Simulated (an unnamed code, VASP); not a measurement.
# Cross-check of InSi27C26 (Moissanite 3C) between VASP and the unnamed code

Wanted: the spread between two codes on one cell, functional and k mesh. The structure shown is the end of the VASP relaxation below.

Calculated with the unnamed code; plane waves, with VASP 6.6.1 beside it; single point at PBEsol.

## 1. Starting point

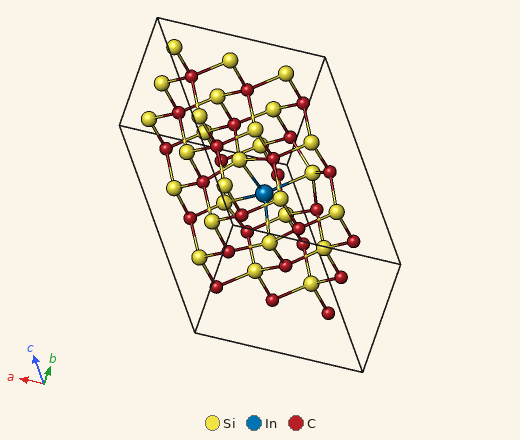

Start, viewed from a free direction; silicon yellow, indium blue, carbon red.

The cell holds 54 atoms: 27 Si, 1 In and 26 C. Cell: a = 9.245 Å, b = 9.245 Å, c = 9.245 Å, α = 60.0°, β = 60.0°, γ = 60.0°. It derives from SiC (Moissanite 3C). Nearest the centre at fractional (0.250, 0.250, 0.250): In28 at 0.21 Å, Si14 at 2.25 Å, Si11 at 2.26 Å, Si13 at 2.28 Å, Si5 at 2.55 Å, C37 at 3.13 Å, C39 at 3.13 Å, C43 at 3.13 Å. The cell carries charge −1.

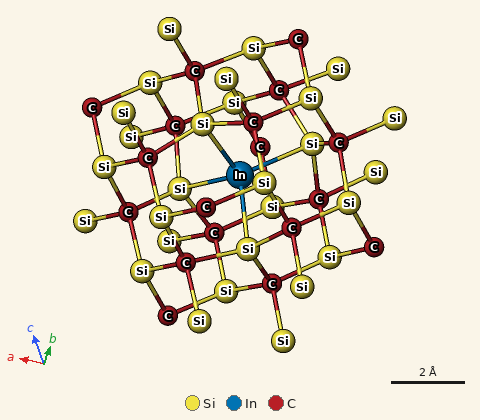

The atoms within 5 Å of the centre.

## 2. VASP: relaxation, PBEsol

This run makes the geometry at which the two programs are then compared.

Lines of VASP's logs that name or quote its potential files are left out.

Input file INCAR:

```
SYSTEM = InSi27C26
PREC = Normal
ENCUT = 400
EDIFF = 1E-05
NELM = 120
ISMEAR = 0
SIGMA = 0.05
LREAL = Auto
ALGO = Fast
GGA = PS
NELECT = 216
NBANDS = 152
ISPIN = 2
MAGMOM = 0 0 0 0 0.6 0 0 0 0 0 0.6 0 0 0.6 0 0 0 0 0 0 0 0 0 0 0 0 0 0.6 0 0 0 0 0 0 0 0 0 0 0 0 0 0 0 0 0 0 0 0 0 0 0 0 0 0
LORBIT = 11
LWAVE = True
LCHARG = .FALSE.
KPAR = 4
NCORE = 2
IBRION = 2
NSW = 40
ISIF = 2
EDIFFG = -0.03
POTIM = 0.4
MAXMIX = 40
ISYM = 0
```

Input file POSCAR:

```
InSi27C26
1.0
    0.0000000000      6.5370000000      6.5370000000
    6.5370000000      0.0000000000      6.5370000000
    6.5370000000      6.5370000000      0.0000000000
Si In C
27 1 26
Direct
    0.0001533361      0.9997180550      0.0000620688
    0.0005937135      0.9983005303      0.3331603140
    0.0006447032      0.9982584047      0.6678707429
    0.0004220972      0.3329624902      0.9983222611
    0.9113856197      0.3624407941      0.3630134689
    0.0002614973      0.3329638057      0.6679420844
    0.0006100114      0.6675996611      0.9984289958
    0.0003468968      0.6676659371      0.3333528081
    0.0016721988      0.6659878066      0.6660466980
    0.3348493799      0.9989624344      0.9990102556
    0.3503198125      0.9508940697      0.3495666842
    0.3347003973      0.9990217013      0.6673615521
    0.3508207666      0.3501705921      0.9484890497
    0.3496572932      0.3493862818      0.3495810901
    0.3343823767      0.3325503225      0.6661974403
    0.3346006936      0.6671763673      0.9991577248
    0.3344584102      0.6664854038      0.3325685474
    0.3345295768      0.6666187715      0.6662938133
    0.6673745226      0.9993614060      0.9997244954
    0.6671231254      0.9994462128      0.3338115787
    0.6674154172      0.9995730440      0.6665727301
    0.6669267526      0.3332854230      0.9998328502
    0.6665749244      0.3336588784      0.3338494993
    0.6667710346      0.3336536826      0.6655292888
    0.6673311111      0.6663079503      0.9997758141
    0.6668982021      0.6652229371      0.3339706644
    0.6671865264      0.6662980356      0.6667844505
    0.2227629840      0.2598144849      0.2570330575
    0.2493880136      0.2481344471      0.5911816648
    0.2495143058      0.2480238988      0.9105483121
    0.2494681364      0.5911603822      0.2483935738
    0.2508781635      0.5830594431      0.5829470749
    0.2496409507      0.5915376013      0.9106520544
    0.2497869736      0.9110203119      0.2482178829
    0.2497950215      0.9110258291      0.5911065880
    0.2503535151      0.9164782754      0.9167036326
    0.5895778078      0.2483750407      0.2488180547
    0.5833427014      0.2476574575      0.5843402527
    0.5902886640      0.2482132675      0.9127208682
    0.5834234783      0.5842080125      0.2478825100
    0.5834969026      0.5842092485      0.5844567810
    0.5842353323      0.5828378760      0.9165781738
    0.5901658331      0.9125532123      0.2487405917
    0.5843231590      0.9160960433      0.5833985247
    0.5845285521      0.9160404841      0.9163650594
    0.9123525545      0.2459869143      0.2460816431
    0.9124800486      0.2458775781      0.5951915530
    0.9164996458      0.2496334390      0.9167720827
    0.9126062449      0.5947889633      0.2462212766
    0.9177291080      0.5826406958      0.5830340021
    0.9179111262      0.5826288576      0.9163650057
    0.9166767735      0.9164935694      0.2500395473
    0.9180035203      0.9162708644      0.5828176743
    0.9169035567      0.9163847428      0.9167140570
```

Input file KPOINTS:

```
Automatic mesh
0
Gamma
2 2 2
0 0 0
```

Potentials, in the order of the species: Si, In and C (PBE family, release 64).

Launch:

```sh
> mpirun -np 8 vasp_std
```

Numbers of over 12 decimals in the logs are rounded to 6 here.

Output:

```text
[banner, memory and clock lines left out]
running    8 mpi-ranks, on    1 nodes
[...]
|                                                                             |
|               ----> ADVICE to this user running VASP <----                  |
|                                                                             |
|     You enforced a specific xc type in the INCAR file but a different       |
|     [... a line on the potential file left out ...]
|     I HOPE YOU KNOW WHAT YOU ARE DOING!                                     |
|                                                                             |

 LDA part: xc-table for (Slater+PW92), standard interpolation
 POSCAR, INCAR and KPOINTS ok, starting setup
[...]
entering main loop
       N       E                     dE             d eps       ncg     rms          rms(c)
DAV:   1     0.531851427673E+03    0.53185E+03   -0.82801E+04  4864   0.103E+03
DAV:   2    -0.386456287670E+03   -0.91831E+03   -0.87137E+03  5928   0.210E+02
[...]
RMM:   7    -0.404318916580E+03   -0.21558E+00   -0.48379E+01  4864   0.126E+01    0.966E+00
RMM:   8    -0.403541089968E+03    0.77783E+00   -0.61436E+00  4864   0.518E+00    0.345E+00
RMM:   9    -0.403449817194E+03    0.91273E-01   -0.42560E-01  4864   0.183E+00    0.153E+00
[...]
RMM:  14    -0.403401044826E+03    0.11755E-04   -0.56424E-04  5076   0.424E-02    0.170E-02
RMM:  15    -0.403401056381E+03   -0.11554E-04   -0.97232E-05  4839   0.203E-02    0.191E-02
RMM:  16    -0.403401056019E+03    0.36135E-06   -0.19106E-05  3165   0.981E-03
   1 F= -.40340106E+03 E0= -.40339520E+03  d E =-.403401E+03  mag=     0.0041
[...]
N       E                     dE             d eps       ncg     rms          rms(c)
DAV:   1    -0.403401264592E+03   -0.20821E-03   -0.14104E-02  5552   0.309E-01    0.347E-02
RMM:   2    -0.403401270707E+03   -0.61148E-05   -0.26484E-04  4864   0.393E-02    0.155E-02
RMM:   3    -0.403401266436E+03    0.42712E-05   -0.47468E-05  4511   0.160E-02
   2 F= -.40340127E+03 E0= -.40339539E+03  d E =-.210416E-03  mag=     0.0003
 trial-energy change:   -0.000210  1 .order   -0.000211   -0.000315   -0.000107
 step:   1.5158(harm=  1.5158)  dis= 0.00130  next Energy=  -403.401295 (dE=-0.239E-03)
 reached required accuracy - stopping structural energy minimisation
 writing wavefunctions
```

From OUTCAR (step 2):

```text
  FREE ENERGIE OF THE ION-ELECTRON SYSTEM (eV)
  ---------------------------------------------------
  free  energy   TOTEN  =      -403.4012664356 eV

  energy  without entropy=     -403.3895165144  energy(sigma->0) =     -403.39539148

 reached required accuracy - stopping structural energy minimisation

 magnetization (x)
# of ion       s       p       d       tot
------------------------------------------
    1        0.000   0.000   0.000   0.000
    2        0.000   0.000   0.000   0.000
    3        0.000   0.000   0.000   0.000
    4        0.000   0.000   0.000   0.000
    5       -0.000   0.000   0.000   0.000
    6        0.000   0.000   0.000   0.000
    7        0.000   0.000   0.000   0.000
    8        0.000   0.000   0.000   0.000
    9        0.000   0.000   0.000   0.000
   10       -0.000   0.000   0.000  -0.000
   11        0.000   0.000   0.000   0.000
   12       -0.000   0.000   0.000  -0.000
   13        0.000   0.000   0.000   0.000
[...]
--------------------------------------------------
tot          0.000   0.000   0.000   0.000
```

(Part 1 of 2 ends here.)

[Lines on the potential files, build, host, timing and source positions are cut from VASP's logs without a mark.]

[Logs are printed without paths, hosts, clocks, repeated set-up lines and the standing remarks that a program may print on its own settings, such as how far it seeks lower states.]

[Hosts, paths, dates, database ids (printed as entryN), source tags and the programs' standing remarks are cut or masked in the printed files.]
